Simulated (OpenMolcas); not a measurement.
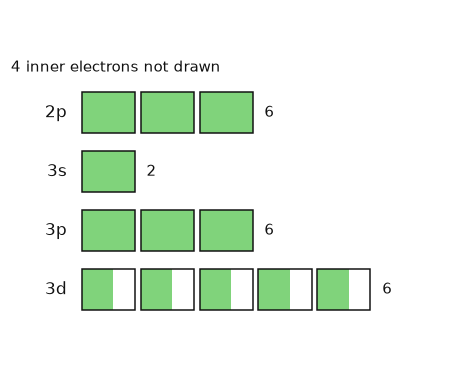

The outer shells of the leading configuration of the lowest level: a box for each of the 2l + 1 orbitals, shaded by the share of the shell that is filled, with the electron count at the right.

**Run report: Co³⁺, multiconfigurational calculation (part 1 of 2)**

- system: Co³⁺, among 3 point charges of −2 e at 2.09 Å, trigonal planar (D3h), whose field is part of the energies.
- method: state-averaged CASSCF, active space 6 electrons in the shell 3d, basis ANO-RCC-VDZP, DKH2 scalar Hamiltonian, spin-orbit coupling by RASSI with atomic mean-field integrals (OpenMolcas)

### Input
```
&GATEWAY
Coord
1

Co 0.0 0.0 0.0
Basis=ANO-RCC-VDZP
Group=NoSym
NoMove
AngMom=0.0 0.0 0.0
AMFI
XField
3 Angstrom 0
2.090000 0.000000 0.000000 -2.000000
-1.045000 1.809993 0.000000 -2.000000
-1.045000 -1.809993 0.000000 -2.000000
&SEWARD
&RASSCF
FileOrb=start.orb
Symmetry=1
Spin=5
nActEl=6 0 0
Inactive=9
Ras2=5
CIRoot=5 5 1
SDav=5
CIMx=300
Iter=120 100
PrWF=0.3
OrbListing=Nothing
MaxOrb=0
>>> COPY $Project.JobIph JOB001
&RASSCF
FileOrb=start.orb
Symmetry=1
Spin=3
nActEl=6 0 0
Inactive=9
Ras2=5
CIRoot=45 45 1
SDav=45
CIMx=300
Iter=120 100
PrWF=0.3
OrbListing=Nothing
MaxOrb=0
>>> COPY $Project.JobIph JOB002
&RASSCF
FileOrb=start.orb
Symmetry=1
Spin=1
nActEl=6 0 0
Inactive=9
Ras2=5
CIRoot=50 50 1
SDav=50
CIMx=300
Iter=120 100
PrWF=0.3
OrbListing=Nothing
MaxOrb=0
>>> COPY $Project.JobIph JOB003
&RASSI
NrOfJobIphs=3 5 45 50
1 2 3 4 5
1 2 3 4 5 6 7 8 9 10 11 12 13 14 15 16 17 18 19 20 21 22 23 24 25 26 27
28 29 30 31 32 33 34 35 36 37 38 39 40 41 42 43 44 45
1 2 3 4 5 6 7 8 9 10 11 12 13 14 15 16 17 18 19 20 21 22 23 24 25 26 27
28 29 30 31 32 33 34 35 36 37 38 39 40 41 42 43 44 45 46 47 48 49 50
IphNames
JOB001
JOB002
JOB003
EJob
SpinOrbit
DIPRint=1.0
SOCoupling=1000.0
Subsets=2
Property=9
'ANGMOM' 1 'ANGMOM' 2 'ANGMOM' 3 'MLTPL  1' 1 'MLTPL  1' 2 'MLTPL  1' 3
'AMFI' 1 'AMFI' 2 'AMFI' 3
SOProperty=3
'ANGMOM' 1 'ANGMOM' 2 'ANGMOM' 3
```

The file start.orb holds starting orbitals from an earlier step. A driver script formed the levels outside the program, from RASSI's spin-orbit matrix and the active-space energies, averaged over the components of each term or state.

Hardware: 1 thread of Arm Neoverse V1, 24 GiB of memory available, shared host.

Launched with:
```bash
OMP_NUM_THREADS=1 MOLCAS_MEM=1689 MOLCAS_PROJECT=a pymolcas a.inp > a.log  # once for each step of the input, in one work folder
```

### Log (extracts)
```
--- SEWARD ---
Basis set label: CO.ANO-RCC...5S4P2D1F.

      Electronic valence basis set:
      ------------------
      Associated Effective Charge  27.000000 au
      Associated Actual Charge     27.000000 au
      Nuclear Model: Point charge

      Shell  nPrim  nBasis  Cartesian Spherical Contaminant
         s      21       5        X
         p      15       4        X
         d      10       2                 X
         f       6       1                 X
                  Relativistic Douglas-Kroll-Hess integrals:
                    - DKH order of Hamiltonian: 2
                    - DKH order of Properties : 0
                  Atomic mean-field integrals
--- RASSCF ---
Wave function specifications:
      -----------------------------

      Number of closed shell electrons          18
      Number of electrons in active shells       6
      Max number of holes in RAS1 space          0
      Max nr of electrons in RAS3 space          0
      Number of inactive orbitals                9
      Number of active orbitals                  5
      Number of secondary orbitals              20
      Spin quantum number                      2.0
      State symmetry                             1
Orbital specifications:
      -----------------------

      Symmetry species                           1
                                                 a
      Frozen orbitals                            0
      Inactive orbitals                          9
      Active orbitals                            5
      RAS1 orbitals                              0
      RAS2 orbitals                              5
      RAS3 orbitals                              0
      Secondary orbitals                        20
      Deleted orbitals                           0
      Number of basis functions                 34
      Number of CSFs                             5
      Number of root(s) required                 5
      Iter CI   SX   CI       RASSCF       Energy    max ROT     max BLB   max BLB  Level Ln srch  Step   QN
          iter iter root      energy       change     param      element    value   shift minimum  type update
 Nr of preliminary CI iterations:   1
      Total energies have been shifted. Add                -1000.00 au
        1   1    7    0  -394.06543661    0.00E+00  -1.75E-01*  10  23 1  5.06E-01*  0.00   0.00    SX    NO
        2   1    7    0  -394.35023269   -2.85E-01* -7.54E-02    9  22 1  3.56E-01*  0.04   0.00    SX    NO
        3   1    7    0  -394.38310120   -3.29E-02*  5.51E-02    8  21 1 -1.63E-01*  0.00   0.00    SX    NO
        4   1    7    0  -394.39634741   -1.32E-02* -3.82E-02    9  22 1  1.22E-01*  0.00   0.00    SX    NO
        5   1    7    0  -394.40133093   -4.98E-03* -1.50E-02    8  21 1 -8.47E-02*  0.00   0.58    LS   YES
        6   1    6    0  -394.40726427   -5.93E-03*  1.70E-03   11  24 1  4.46E-03*  0.00   1.07    QN   YES
        7   1    5    0  -394.40729869   -3.44E-05*  2.66E-04    9  22 1  5.41E-04*  0.00   0.99    QN   YES
        8   1    4    0  -394.40729886   -1.65E-07*  9.44E-05   12  16 1  9.45E-05   0.00   0.90    QN   YES
        9   1    3    0  -394.40729887   -1.17E-08*  9.48E-06    7  20 1 -1.54E-05   0.00   0.90    QN   YES
       10   1    3    0  -394.40729887   -2.10E-10  -4.03E-07    8  10 1 -5.50E-07   0.00   0.98    QN   YES
      Convergence after 10 iterations
       11   1    3    0  -394.40729887    0.00E+00  -4.03E-07    8  10 1 -1.41E-07   0.00   0.98    QN   YES
      Natural orbitals and occupation numbers for root  1
      sym 1:   1.000000   1.000000   2.000000   1.000000   1.000000
      Natural orbitals and occupation numbers for root  2
      sym 1:   1.000000   1.000000   1.000000   2.000000   1.000000
      Natural orbitals and occupation numbers for root  3
      sym 1:   1.000000   2.000000   1.000000   1.000000   1.000000
::    RASSCF root number  1 Total energy:  -1394.42378354
::    RASSCF root number  2 Total energy:  -1394.41702425
::    RASSCF root number  3 Total energy:  -1394.41702425
::    RASSCF root number  4 Total energy:  -1394.38933115
::    RASSCF root number  5 Total energy:  -1394.38933115
--- RASSCF ---
Wave function specifications:
      -----------------------------

      Number of closed shell electrons          18
      Number of electrons in active shells       6
      Max number of holes in RAS1 space          0
      Max nr of electrons in RAS3 space          0
      Number of inactive orbitals                9
      Number of active orbitals                  5
      Number of secondary orbitals              20
      Spin quantum number                      1.0
      State symmetry                             1
Orbital specifications:
      -----------------------

      Symmetry species                           1
                                                 a
      Frozen orbitals                            0
      Inactive orbitals                          9
      Active orbitals                            5
      RAS1 orbitals                              0
      RAS2 orbitals                              5
      RAS3 orbitals                              0
      Secondary orbitals                        20
      Deleted orbitals                           0
      Number of basis functions                 34
      Number of CSFs                            45
      Number of root(s) required                45
      Iter CI   SX   CI       RASSCF       Energy    max ROT     max BLB   max BLB  Level Ln srch  Step   QN
          iter iter root      energy       change     param      element    value   shift minimum  type update
 Nr of preliminary CI iterations:   1
      Total energies have been shifted. Add                -1000.00 au
        1   1    6    0  -394.22832005    0.00E+00   1.03E-02   10  23 1 -2.19E-02*  0.00   0.00    SX    NO
        2   1    6    0  -394.22885749   -5.37E-04* -5.31E-03    8  20 1 -2.14E-02*  0.00   0.00    SX    NO
        3   1    6    0  -394.22898781   -1.30E-04* -4.17E-03    8  20 1  1.29E-02*  0.00   0.00    SX    NO
        4   1    6    0  -394.22905329   -6.55E-05* -3.03E-03    8  20 1 -9.87E-03*  0.00   0.00    SX    NO
        5   1    6    0  -394.22908926   -3.60E-05* -1.28E-03    8  20 1  7.20E-03*  0.00   0.58    LS   YES
        6   1    4    0  -394.22913113   -4.19E-05*  1.05E-05   10  23 1 -3.52E-05   0.00   1.01    QN   YES
        7   1    3    0  -394.22913113   -1.98E-09   4.25E-07    7  22 1 -3.08E-06   0.00   1.02    QN   YES
      Convergence after  7 iterations
        8   1    3    0  -394.22913113   -9.09E-12   4.25E-07    7  22 1 -5.08E-07   0.00   1.02    QN   YES
      Natural orbitals and occupation numbers for root  1
      sym 1:   0.999652   1.000000   1.500000   1.500000   1.000348
      Natural orbitals and occupation numbers for root  2
      sym 1:   1.000348   1.000000   1.500000   1.500000   0.999652
      Natural orbitals and occupation numbers for root  3
      sym 1:   1.051632   1.896737   1.000049   0.999951   1.051631
::    RASSCF root number  1 Total energy:  -1394.29944497
::    RASSCF root number  2 Total energy:  -1394.29944497
::    RASSCF root number  3 Total energy:  -1394.29918948
::    RASSCF root number  4 Total energy:  -1394.29918948
::    RASSCF root number  5 Total energy:  -1394.29870035
::    RASSCF root number  6 Total energy:  -1394.29870015
::    RASSCF root number  7 Total energy:  -1394.29562672
::    RASSCF root number  8 Total energy:  -1394.29562672
::    RASSCF root number  9 Total energy:  -1394.29225129
::    RASSCF root number 10 Total energy:  -1394.29225129
::    RASSCF root number 11 Total energy:  -1394.29153504
::    RASSCF root number 12 Total energy:  -1394.28516866
::    RASSCF root number 13 Total energy:  -1394.28516866
::    RASSCF root number 14 Total energy:  -1394.28351892
::    RASSCF root number 15 Total energy:  -1394.28180746
::    RASSCF root number 16 Total energy:  -1394.28180746
::    RASSCF root number 17 Total energy:  -1394.27519328
::    RASSCF root number 18 Total energy:  -1394.27519328
::    RASSCF root number 19 Total energy:  -1394.27354491
::    RASSCF root number 20 Total energy:  -1394.27351109
::    RASSCF root number 21 Total energy:  -1394.26912558
::    RASSCF root number 22 Total energy:  -1394.26693117
::    RASSCF root number 23 Total energy:  -1394.26000341
::    RASSCF root number 24 Total energy:  -1394.26000341
::    RASSCF root number 25 Total energy:  -1394.25575488
::    RASSCF root number 26 Total energy:  -1394.25575488
::    RASSCF root number 27 Total energy:  -1394.25403416
::    RASSCF root number 28 Total energy:  -1394.25402278
::    RASSCF root number 29 Total energy:  -1394.25126418
::    RASSCF root number 30 Total energy:  -1394.25126418
--- RASSCF ---
Wave function specifications:
      -----------------------------

      Number of closed shell electrons          18
      Number of electrons in active shells       6
      Max number of holes in RAS1 space          0
      Max nr of electrons in RAS3 space          0
      Number of inactive orbitals                9
      Number of active orbitals                  5
      Number of secondary orbitals              20
      Spin quantum number                      0.0
      State symmetry                             1
Orbital specifications:
      -----------------------

      Symmetry species                           1
                                                 a
      Frozen orbitals                            0
      Inactive orbitals                          9
      Active orbitals                            5
      RAS1 orbitals                              0
      RAS2 orbitals                              5
      RAS3 orbitals                              0
      Secondary orbitals                        20
      Deleted orbitals                           0
      Number of basis functions                 34
      Number of CSFs                            50
      Number of root(s) required                50
      Iter CI   SX   CI       RASSCF       Energy    max ROT     max BLB   max BLB  Level Ln srch  Step   QN
          iter iter root      energy       change     param      element    value   shift minimum  type update
 Nr of preliminary CI iterations:   1
      Total energies have been shifted. Add                -1000.00 au
        1   1    6    0  -394.14045236    0.00E+00  -5.12E-03   10  23 1 -1.09E-02*  0.00   0.00    SX    NO
        2   1    6    0  -394.14058611   -1.34E-04*  2.61E-03    8  20 1 -1.07E-02*  0.00   0.00    SX    NO
        3   1    6    0  -394.14061830   -3.22E-05*  2.05E-03    8  20 1  6.47E-03*  0.00   0.00    SX    NO
        4   1    6    0  -394.14063479   -1.65E-05*  1.49E-03    8  20 1 -4.97E-03*  0.00   0.00    SX    NO
        5   1    6    0  -394.14064382   -9.03E-06*  6.32E-04    8  20 1  3.64E-03*  0.00   0.58    LS   YES
        6   1    4    0  -394.14065453   -1.07E-05*  3.70E-06   10  23 1 -1.12E-05   0.00   1.00    QN   YES
        7   1    2    0  -394.14065453   -2.42E-10   2.75E-07    7  22 1 -2.00E-06   0.00   1.08    QN   YES
      Convergence after  7 iterations
        8   1    2    0  -394.14065453   -5.00E-12   2.75E-07    9  21 1 -1.22E-07   0.00   1.08    QN   YES
      Natural orbitals and occupation numbers for root  1
      sym 1:   1.000000   2.000000   1.000000   1.000000   1.000000
      Natural orbitals and occupation numbers for root  2
      sym 1:   1.000000   2.000000   1.000000   1.000000   1.000000
      Natural orbitals and occupation numbers for root  3
      sym 1:   1.000002   0.999291   1.499999   1.499999   1.000709
::    RASSCF root number  1 Total energy:  -1394.24928267
::    RASSCF root number  2 Total energy:  -1394.24928265
::    RASSCF root number  3 Total energy:  -1394.24277908
::    RASSCF root number  4 Total energy:  -1394.24277908
::    RASSCF root number  5 Total energy:  -1394.23735212
::    RASSCF root number  6 Total energy:  -1394.23735212
::    RASSCF root number  7 Total energy:  -1394.23672178
::    RASSCF root number  8 Total energy:  -1394.23553749
::    RASSCF root number  9 Total energy:  -1394.23553749
::    RASSCF root number 10 Total energy:  -1394.23364317
::    RASSCF root number 11 Total energy:  -1394.23361871
::    RASSCF root number 12 Total energy:  -1394.23332561
::    RASSCF root number 13 Total energy:  -1394.23332561
::    RASSCF root number 14 Total energy:  -1394.22209933
::    RASSCF root number 15 Total energy:  -1394.22209933
::    RASSCF root number 16 Total energy:  -1394.22179844
::    RASSCF root number 17 Total energy:  -1394.22179844
::    RASSCF root number 18 Total energy:  -1394.22145874
::    RASSCF root number 19 Total energy:  -1394.22111615
::    RASSCF root number 20 Total energy:  -1394.22108590
::    RASSCF root number 21 Total energy:  -1394.21692876
::    RASSCF root number 22 Total energy:  -1394.21692876
::    RASSCF root number 23 Total energy:  -1394.20209843
::    RASSCF root number 24 Total energy:  -1394.19385167
::    RASSCF root number 25 Total energy:  -1394.19385167
::    RASSCF root number 26 Total energy:  -1394.17563728
::    RASSCF root number 27 Total energy:  -1394.17563728
::    RASSCF root number 28 Total energy:  -1394.16568527
::    RASSCF root number 29 Total energy:  -1394.16567623
::    RASSCF root number 30 Total energy:  -1394.15908401
```

(Continued in part 2.) Outcome of the run: converged.

Cost: the OpenMolcas run behind this took 24 s of wall time on one thread of Arm Neoverse V1. The machine was shared with other jobs, which can slow a run.
